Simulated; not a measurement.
# Run report: GdAl₂, single-point calculation

System: GdAl₂ (Fd-3m, 6 atoms in the cell).
Method: DFT, PBE, plane waves, PAW, Ueff = 6 eV on Gd f, spin-polarised.

The structure derives from a Materials Project entry. Figures and captions count atoms from 1; the log counts them from 0 in places.

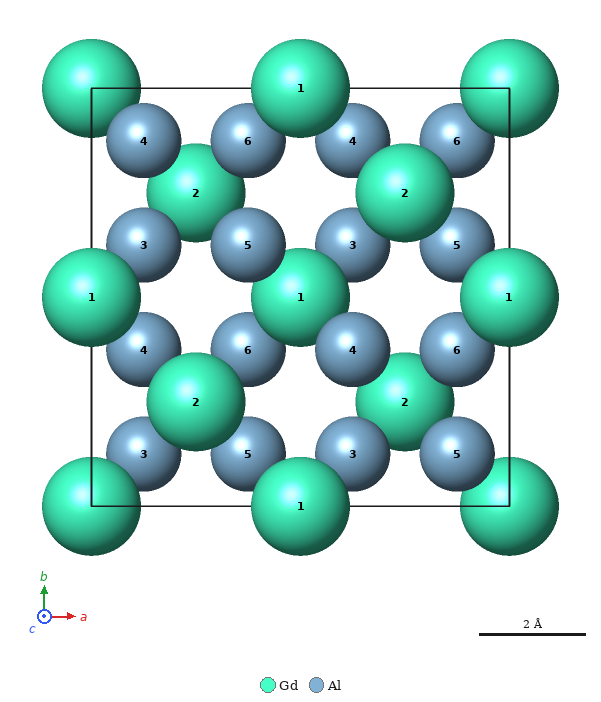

Figure 1. The structure as given in the input (spheres-only view of the cell 4 times as large as that of the calculation, set on its symmetry axes, along the c axis; atoms are numbered from 1 in the order of the input).

### Input
```yaml
crystal:
  lattice:
    - [0.0, 3.9620657074, 3.9620657074]
    - [3.9620657074, 0.0, 3.9620657074]
    - [3.9620657074, 3.9620657074, 0.0]
  atoms:
    - { symbol: Gd, position: [0.5, 0.5, 0.5], spin: 8.07 }
    - { symbol: Gd, position: [0.75, 0.75, 0.75], spin: 8.07 }
    - { symbol: Al, position: [0.125, 0.125, 0.125] }
    - { symbol: Al, position: [0.625, 0.125, 0.125] }
    - { symbol: Al, position: [0.125, 0.625, 0.125] }
    - { symbol: Al, position: [0.125, 0.125, 0.625] }
basis:
  ecutwfc: 300
  ecutrho_ratio: 4
kpoints:
  mp_grid: { grid: [4, 4, 4] }
hamiltonian:
  xc: pbe
  hubbard:
    sites:
      - { species: Gd, l: f, u_eff: 6.0, starting_ns: start.occupation_matrices }
    ns_hold: { iters: 6 }
scf:
  occupations: { method: gaussian, width: 0.05 }
  lower_state_search: "off"
output:
  forces: true
  stress: true
  eigenvalues: true
  populations: true
  hubbard: { sites: [{ species: Gd, l: f }] }
magnetization:
  spin_polarized: true
```

Run on 2 threads of Arm Neoverse V2, 24 GiB of memory available, shared host.

Launch command:
```bash
dft run input.yaml --threads 2 --pin off --max-ram 5120MiB --backend cpu --events-out ev --progress --plain --runs-dir out
```

### Output
```
Warning: basis.ecutwfc = 300 eV is below the records' recommended 420 eV, and the density's cutoff is lower with it unless basis.ecutrho_ratio is high enough to keep the records' density cutoff: compare with a run at a higher cutoff
Warning: basis.ecutrho_ratio = 4 (ecutrho = 1200 eV) is below the records' recommended 1680 eV
Gd: projections on atomic orbitals take those of the free atom [Kr 4d10] 4f7 5s2 5p6 5d1 6s2, of charge +0.00 (hamiltonian.pseudopotentials.projection_atoms); the dataset's partial waves leave at most 2.5e-4 of an orbital's norm unspanned inside its sphere
Al: projections on atomic orbitals take those of the free atom [Ne] 3s2 3p1, of charge +0.00 (hamiltonian.pseudopotentials.projection_atoms); the dataset's partial waves leave at most 3.3e-8 of an orbital's norm unspanned inside its sphere
hamiltonian.hubbard.sites[].starting_ns: atoms 0, 1 take their starting occupation matrices from start.occupation_matrices, whose run converged (SHA-256 )
Engine: dft, aarch64-unknown-linux-gnu
Pseudopotentials: kind: paw
Pseudopotential: Gd, paw, valence charge 18, recommended cutoff 420 eV (normal), Gd.paw
Pseudopotential: Al, paw, valence charge 3, recommended cutoff 420 eV (normal), Al.paw
Functional definition: PBE
  parameter kappa = 0.804
  parameter beta = 0.06672455060314922
  exchange = pbe_x(kappa = kappa, mu = beta*pi^2/3)
  correlation = pbe_c(beta = beta)
Crystal: 6 atoms, lattice volume = 124.393 Å³
Basis set: ecut = 300 eV, 1459 PW (Γ), exchange–correlation on 64×64×64 points (8 copies of the dense FFT grid, shifted against one another)
Bands: 39, of which v1, the nominal top of the filled ones, is band 24 counted from 1 (23 counted from 0)
Symmetry: 48 space group operations
Space group: Fd-3m (ITA 227), of the structure as read, at distance tolerance 5.0e-5 Å
Magnetic group: BNS 227.128 (UNI 1630), of the structure as read, at distance tolerance 5.0e-5 Å
k-points: 8 of 64
Non-local potential: Gd, projectors of the file, l = 0: 3, l = 1: 2, l = 2: 2, l = 3: 3
Non-local potential: Al, projectors of the file, l = 0: 2, l = 1: 2, l = 2: 1
PAW form: soft (Blöchl's): semilocal exchange-correlation on the pseudo side does not see the compensation charge
PAW one-centre angular grid: Gd, 590 points (default); XC on 64 Gauss nodes
PAW one-centre angular grid: Al, 110 points (default); XC on 64 Gauss nodes
Initial density: superposition of atomic densities (chi_scale 0.1, normalization cell)
Starting moments: Σ|m| = 16.14 μB on 2 of 6 sites
Initial wavefunctions: pseudopotential atomic-orbital guess
Functional: x = pbe(κ = 0.804, μ = 0.2195149727645171), c = pbe(β = 0.06672455060314922)
SCF iter   1: F=—  HF=-20812.567318 eV  |F-HF|=—  |Δ(HF+E_count)|=         —  Δρ=1.95e-1 (↑1.48e-1 ↓1.95e-1)  dr2=3.75e0  dr2_m=3.34e1  M=15.375 μB ∫|m|=15.806 μB  β_m=1.00  ethr=3.10e-3  ⟨swp⟩=7.4  Hψ=2823  notcnv=0
preconditioner: auto → Resta (q_TF=auto, 2.328 Å⁻¹)  ε∞=5.3  [insulator: Δε(μ)=0.122 eV  Ē_g=9.854 eV  σ=0.050 eV  W_gap=0.62  n_scr=26 (ndim 8)  ℏωp=20.5 eV  f_vac=0.000  D(μ)=4.67/eV (n_scr^D=26)  ε∞_Penn≈5.3]
spin=Collinear: Resta preconditioning applied to the charge; magnetization (m = ρ↑ − ρ↓) channel mixes plain (no charge-response kernel on spin).
SCF iter   2: F=—  HF=-20806.223415 eV  |F-HF|=—  |Δ(HF+E_count)|=    6.34e0  Δρ=2.93e-2 (↑9.83e-3 ↓2.93e-2)  dr2=1.09e0  dr2_m=2.89e-1  M=15.238 μB ∫|m|=15.592 μB  β_m=0.30  ethr=3.10e-3  ⟨swp⟩=2.5  Hψ=1508  notcnv=0  defer=31
SCF iter   3: F=—  HF=-20812.039830 eV  |F-HF|=—  |Δ(HF+E_count)|=    5.82e0  Δρ=1.50e-2 (↑1.35e-2 ↓1.50e-2)  dr2=1.07e-1  dr2_m=2.04e-1  M=15.363 μB ∫|m|=15.691 μB  β_m=1.00  ethr=2.27e-3  ⟨swp⟩=3.2  Hψ=1375  notcnv=0  defer=31
SCF iter   4: F=—  HF=-20813.975611 eV  |F-HF|=—  |Δ(HF+E_count)|=    1.94e0  Δρ=1.55e-3 (↑1.55e-3 ↓1.18e-3)  dr2=8.64e-3  dr2_m=6.91e-4  M=15.303 μB ∫|m|=15.590 μB  β_m=0.30  ethr=2.24e-4  ⟨swp⟩=3.6  Hψ=1550  notcnv=0  defer=33
SCF iter   5: F=—  HF=-20815.431612 eV  |F-HF|=—  |Δ(HF+E_count)|=    1.46e0  Δρ=1.79e-3 (↑1.39e-3 ↓1.79e-3)  dr2=3.75e-3  dr2_m=9.64e-4  M=15.306 μB ∫|m|=15.583 μB  β_m=0.30  ethr=1.80e-5  ⟨swp⟩=2.0  Hψ=1152  notcnv=0  defer=33
SCF iter   6: F=—  HF=-20816.112018 eV  |F-HF|=—  |Δ(HF+E_count)|=   6.80e-1  Δρ=1.28e-3 (↑1.28e-3 ↓1.08e-3)  dr2=1.80e-3  dr2_m=1.45e-3  M=15.261 μB ∫|m|=15.536 μB  β_m=0.30  ethr=7.82e-6  ⟨swp⟩=2.1  Hψ=1230  notcnv=0  defer=31
Mixer restart at iter 6: flushing history
spin-set hold released at iteration 6 (site moments contracting): the magnetisation degrees of freedom join the quasi-Newton model from the next iteration; the mixer history was flushed
SCF iter   7: F=—  HF=-20816.446802 eV  |F-HF|=—  |Δ(HF+E_count)|=   3.35e-1  Δρ=1.21e-3 (↑1.11e-3 ↓1.21e-3)  dr2=8.07e-4  dr2_m=1.44e-3  M=15.252 μB ∫|m|=15.524 μB  β_m=0.30  ethr=3.75e-6  ⟨swp⟩=2.0  Hψ=1136  notcnv=0  defer=31
Mixer restart at iter 7: flushing history
SCF iter   8: F=—  HF=-20816.778894 eV  |F-HF|=—  |Δ(HF+E_count)|=         —  Δρ=1.00e-3 (↑9.26e-4 ↓1.00e-3)  dr2=6.59e-5  dr2_m=1.05e-3  M=15.219 μB ∫|m|=15.482 μB  β_m=0.30  ethr=1.68e-6  ⟨swp⟩=2.6  Hψ=1216  notcnv=0  defer=31
SCF iter   9: F=—  HF=-20816.779015 eV  |F-HF|=—  |Δ(HF+E_count)|=   1.21e-4  Δρ=7.69e-4 (↑7.69e-4 ↓7.04e-4)  dr2=7.27e-5  dr2_m=6.09e-4  M=15.212 μB ∫|m|=15.474 μB  β_m=0.63  ethr=1.37e-7  ⟨swp⟩=2.0  Hψ=1030  notcnv=0  defer=31
SCF iter  10: F=—  HF=-20816.779330 eV  |F-HF|=—  |Δ(HF+E_count)|=   3.15e-4  Δρ=1.31e-4 (↑8.99e-5 ↓1.31e-4)  dr2=1.16e-5  dr2_m=1.14e-5  M=15.195 μB ∫|m|=15.456 μB  β_m=0.61  ethr=1.37e-7  ⟨swp⟩=2.1  Hψ=986  notcnv=0  defer=31
SCF iter  11: F=—  HF=-20816.779354 eV  |F-HF|=—  |Δ(HF+E_count)|=   2.38e-5  Δρ=8.16e-5 (↑8.16e-5 ↓7.00e-5)  dr2=7.89e-6  dr2_m=5.43e-6  M=15.186 μB ∫|m|=15.447 μB  β_m=0.80  ethr=2.41e-8  ⟨swp⟩=2.0  Hψ=968  notcnv=0  defer=31
SCF iter  12: F=—  HF=-20816.779392 eV  |F-HF|=—  |Δ(HF+E_count)|=   3.75e-5  Δρ=3.79e-5 (↑3.79e-5 ↓2.98e-5)  dr2=1.18e-6  dr2_m=1.12e-6  M=15.171 μB ∫|m|=15.432 μB  β_m=0.90  ethr=1.64e-8  ⟨swp⟩=2.6  Hψ=1006  notcnv=0  defer=31
SCF iter  13: F=-20816.779400 eV  HF=-20816.779400 eV  |F-HF|=3.60e-8  |Δ(HF+E_count)|=   8.59e-6  Δρ=6.68e-6 (↑6.68e-6 ↓4.51e-6)  dr2=5.71e-8  dr2_m=3.06e-8  M=15.160 μB ∫|m|=15.421 μB  ethr=2.08e-10  ⟨swp⟩=10.2  Hψ=3643  notcnv=0
SCF 1 converged in 13 iterations: F = -20816.779400 eV  dr2 = 5.71e-8
  greatest PAW one-centre occupation: 1.001 electrons in one spin orbital (limit 2), on the Gd atom at site 1 (counted from 0), in its partial waves of l = 0
```

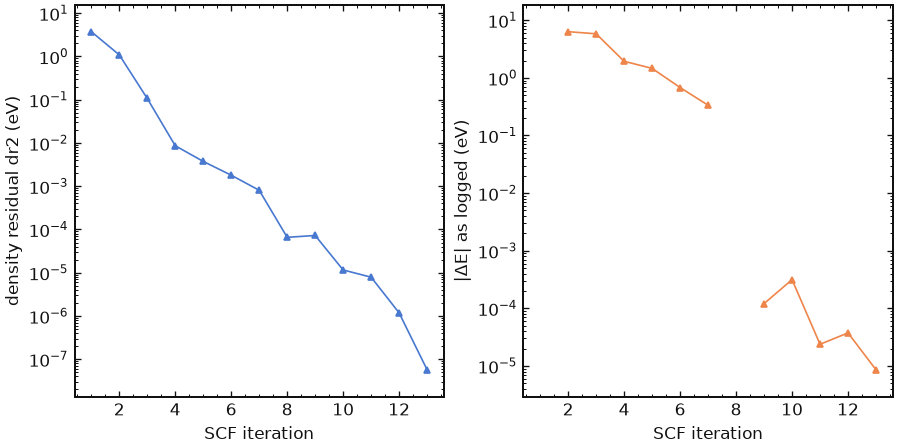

Figure 2. Convergence of the self-consistent field: density residual dr2 and size of the energy change against the SCF iteration. The residual falls almost steadily, with no more than small rises.

```
SCF converged after 13 iterations
Magnetization: 15.1604 μB (31.5802 up, 16.4198 down)
Absolute magnetization: 15.4218 μB (∫|ρ↑−ρ↓|, with the PAW one-centre terms)
Spin contamination: 0.0615 ħ² per cell (⟨S²⟩ above its minimum at these occupations)
Per-site moments (μB) at R_I (Å): [(7.336625973417991, 1.3551331763247962), (7.336625973417991, 1.3551331763247962), (-0.021122936633055204, 1.1556614557988014), (-0.02112293663305445, 1.1556614557988014), (-0.021122936633054486, 1.1556614557988014), (-0.02112293663305495, 1.1556614557988014)]
Free energy (F): -20816.779400 eV
Harris-Foulkes:  -20816.779400 eV  (|F-HF|=3.60e-8)
Internal energy: -20816.772566 eV  (E = F + TS)
E sigma→0 (E₀):  -20816.775983 eV
Entropy (-TS):   -0.006834 eV (-1.139 meV/atom)
Fermi energy:    10.772030 eV
--- Per-component energies (eV) ---
  E_band       = -93.716609
  E_kinetic    = 903.185001
  E_local      = -5097.758817  (includes V_loc(G=0)·N_el)
  E_nonlocal   = 619.687971
  E_hartree    = 2191.631026
  E_xc         = -628.995443
  E_vxc        = -626.267031  (∫ρ·V_xc dr)
  E_hubbard    = 0.123914  (on-site DFT+U / exact-exchange correction)
  E_vhub       = -41.814707  (the Hubbard potential's part of the band-sum identity)
  E_paw        = -14771.323081  (= ΣΔE_a)
  E_vpaw       = -234.023243  (= ΣTr[D̂ρ^β])
  E_aug_tail   = -0.000027  (compensation charges beyond the density's cutoff)
  E_ewald      = -4033.323111
  E_smearing   = -0.006834  (= −TS)
  E_closure    = -0.000000  (closes the sum)
  Σ components = -20816.779400   (vs F -20816.779400, Δ=0.00e0)
--- Specified on-site occupations, and those of the state reported ---
  electrons in the specified blocks: 14.0207 specified, 14.0208 found
  site 0 (l=f) ↓: largest change of an orbital's occupation 0.0000; electrons 0.0154 specified, 0.0156 found; spectral distance 0.0001
  site 1 (l=f) ↓: largest change of an orbital's occupation 0.0000; electrons 0.0154 specified, 0.0156 found; spectral distance 0.0001
  site 0 (l=f) ↑: largest change of an orbital's occupation 0.0000; electrons 6.9949 specified, 6.9949 found; spectral distance 0.0000
  site 1 (l=f) ↑: largest change of an orbital's occupation 0.0000; electrons 6.9949 specified, 6.9949 found; spectral distance 0.0000
--- Forces (eV/Å), atoms counted from 1 ---
  atom   1  Gd     0.00000000    -0.00000000     0.00000000
  atom   2  Gd    -0.00000000    -0.00000000     0.00000000
  atom   3  Al    -0.00000000     0.00000000    -0.00000000
  atom   4  Al     0.00000000    -0.00000000    -0.00000000
  atom   5  Al    -0.00000000     0.00000000     0.00000000
  atom   6  Al    -0.00000000     0.00000000    -0.00000000
  max |Σ_I F_I| component: 5.78e-18 eV/Å
--- Stress (GPa, compression-positive) ---
        0.253188      -0.000000      -0.000000
       -0.000000       0.253188      -0.000000
       -0.000000      -0.000000       0.253188
  P = ⅓ Tr σ = 0.2532 GPa (2.532 kbar)
--- Band table (eV; the first three rows and the last of 16) ---
  k-point 0 ↑: bands = ["-34.6295", "-34.5524", "-12.1204", "-12.1204", "-12.1204", "-11.8259", "-11.8259", "-11.8259", "1.5015", "2.4181", "2.4445", "2.4445", "2.4445", "2.4457", "2.4457", "2.4457", "2.4974", "2.4974", "2.4974", "2.5186", "2.5323", "2.5323", "2.5323", "7.0474", "7.8078", "7.8078", "7.8078", "8.2281", "8.2281", "8.2281", "8.2986", "8.2986", "11.0374", "12.9611", "12.9611", "12.9611", "14.2506", "14.2506", "14.9102"]
  k-point 1 ↑: bands = ["-34.6214", "-34.5604", "-12.1395", "-12.1395", "-12.1242", "-11.8294", "-11.8060", "-11.8060", "1.9593", "2.4330", "2.4330", "2.4372", "2.4453", "2.4498", "2.4635", "2.4635", "2.4922", "2.4922", "2.4995", "2.5172", "2.5172", "2.5306", "2.5326", "5.3872", "7.0438", "7.0438", "7.4003", "8.5262", "8.5262", "9.4542", "9.4542", "9.8776", "11.7073", "12.6117", "12.9959", "12.9959", "13.3552", "13.3552", "14.4688"]
  k-point 2 ↑: bands = ["-34.6102", "-34.5716", "-12.1569", "-12.1569", "-12.1302", "-11.8308", "-11.7888", "-11.7888", "2.4100", "2.4309", "2.4419", "2.4419", "2.4463", "2.4463", "2.4521", "2.4820", "2.4967", "2.4967", "2.5089", "2.5089", "2.5170", "2.5232", "2.8994", "3.9448", "6.7228", "6.7228", "7.3176", "8.9008", "8.9008", "9.9109", "10.1771", "10.1771", "12.3337", "12.3337", "12.7400", "13.5502", "13.5502", "13.6121", "14.4472"]
  k-point 7 ↓: bands = ["-31.3382", "-31.3382", "-9.8263", "-9.8263", "-9.5658", "-9.5658", "-9.2974", "-9.2974", "3.6415", "3.6415", "6.2847", "6.2847", "9.0641", "9.0641", "9.5794", "9.5794", "11.2870", "11.2870", "12.3024", "12.3024", "13.0588", "13.0588", "13.3185", "13.3185", "13.6142", "13.6142", "13.7257", "13.7257", "13.8076", "13.8076", "13.8751", "13.8751", "13.8967", "13.8967", "14.0959", "14.0959", "14.4424", "14.4424", "15.5264"]
Occupation matrices written to [file]
--- Löwdin populations: 6 sites ---
  site symbol       q [e]    m [muB]
     0     Gd     17.7486     7.6231
     1     Gd     17.7486     7.6231
     2     Al      3.0898    -0.0252
     3     Al      3.0898    -0.0252
     4     Al      3.0898    -0.0252
     5     Al      3.0898    -0.0252
  spilling = 0.002995 (of n_electrons = 48.000000)
--- Occupation matrices: 2 shells (run DFT+U table (all-electron-ortho-atomic); ε = 2.91e-4) ---
  Gd0 f_4F: site group Td (-43m)
  Gd0 f_4F up     Tr n = 6.9949  λ = 0.999 0.999 0.999 0.999 0.999 0.999 0.999  [7× z3 0.14 (T1 0.43) T1(0.43)]
  Gd0 f_4F dn     Tr n = 0.0156  λ = 0.001 0.002 0.002 0.002 0.003 0.003 0.003  [xyz 1.00 (A1 1.00) A1(1.00) | 6× z3 0.17 (T1 0.50) T1(0.50)]
  specified occupation → Gd0 f_4F up: matrix, ‖Δ‖_F = 0.0000, Tr Δ = +0.0001, displaced = 0.0000, d_λ = 0.0000; orbital distance = 0.0000
  specified occupation → Gd0 f_4F dn: matrix, ‖Δ‖_F = 0.0001, Tr Δ = -0.0001, displaced = 0.0001, d_λ = 0.0001; orbital distance = 0.0000
  Gd1 f_4F: site group Td (-43m)
  Gd1 f_4F up     Tr n = 6.9949  λ = 0.999 0.999 0.999 0.999 0.999 0.999 0.999  [7× z3 0.14 (T1 0.43) T1(0.43)]
  Gd1 f_4F dn     Tr n = 0.0156  λ = 0.001 0.002 0.002 0.002 0.003 0.003 0.003  [xyz 1.00 (A1 1.00) A1(1.00) | 6× z3 0.17 (T1 0.50) T1(0.50)]
  specified occupation → Gd1 f_4F up: matrix, ‖Δ‖_F = 0.0000, Tr Δ = +0.0001, displaced = 0.0000, d_λ = 0.0000; orbital distance = 0.0000
  specified occupation → Gd1 f_4F dn: matrix, ‖Δ‖_F = 0.0001, Tr Δ = -0.0001, displaced = 0.0001, d_λ = 0.0001; orbital distance = 0.0000
  Tr n, λ and their labels are of the run-group-symmetrised matrices; stabiliser: 48 of 96 elements of G0×{1,Θ} (closed), max defect 3.9e-15 at τ = 6.2e-5
```

### File populations.tsv
```
# site	symbol	l	j	q_up	q_dn
# orbitals = lowdin
# n_electrons = 48.000000
# spilling = 0.002995
# projection_atom_Gd: [Kr 4d10] 4f7 5s2 5p6 5d1 6s2
# projection_atom_Al: [Ne] 3s2 3p1
0	Gd	0_5S	-	0.970934	0.974485
0	Gd	0_6S	-	0.222087	0.174521
0	Gd	1_5P	-	2.986942	2.972945
0	Gd	2_5D	-	1.512188	0.921962
0	Gd	3_4F	-	6.993688	0.018853
1	Gd	0_5S	-	0.970934	0.974485
1	Gd	0_6S	-	0.222087	0.174521
1	Gd	1_5P	-	2.986942	2.972945
1	Gd	2_5D	-	1.512188	0.921962
1	Gd	3_4F	-	6.993688	0.018853
2	Al	0_3S	-	0.414149	0.448754
2	Al	1_3P	-	1.118113	1.108739
3	Al	0_3S	-	0.414149	0.448754
3	Al	1_3P	-	1.118113	1.108739
4	Al	0_3S	-	0.414149	0.448754
4	Al	1_3P	-	1.118113	1.108739
5	Al	0_3S	-	0.414149	0.448754
5	Al	1_3P	-	1.118113	1.108739
```

### Results in brief

| quantity | value |
| --- | --- |
| outcome | converged |
| space group (tolerance 0.01 Å) | Fd-3m (227) |
| electrons treated | 48 |
| free energy | −20816.7794 eV |
| Fermi energy | 10.772 eV |
| gap on the k-point mesh | none (metallic) |
| net moment of the cell | 15.16 μB |
| integrated absolute moment | 15.42 μB |
| pressure | 0.25 GPa |
| largest force (length of the vector) | under 0.001 eV/Å |
| wall time | 4 s (CPU time 7.5 s) |
| peak memory | 0.37 GiB |

### Notes

Settings chosen away from the usual ones: volume 20.732 A^3/atom. These settings are looser than, or depart from, a standard set-up, so the numbers are not reference values for this system. Warnings of the run: the cutoff is below the recommended one. DFT+U on an f shell has many self-consistent states, and spin–orbit coupling is left out here.
